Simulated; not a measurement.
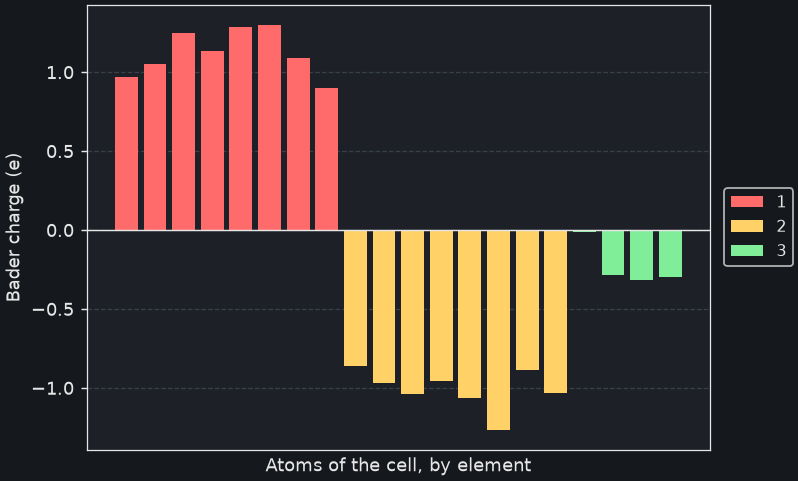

Bader charges of the atoms (positive: electrons lost).

The material is La2CdPd2 (amorphous cell), 20 atoms in the cell.

Method: DFT PBEsol, scalar-relativistic, plane waves, PAW, no spin polarisation, 2×2×2 k mesh, 420 eV cutoff.

Which number is which element?

Answer. 1 is La; 2 is Pd; 3 is Cd. The Bader charges are La from +0.90 to +1.30 e, Cd from −0.32 to −0.01 e and Pd from −1.27 to −0.86 e.

The atoms aren't at rest in this cell (largest force 0.9 eV/Å), so the relaxed material can differ.

The PBEsol single point behind this (20 atoms in its input) took 36 s of wall time on 8 threads of Arm Neoverse V1, with a peak memory of 4.1 GiB. The host was shared, so the time is rough. The program was a development build.
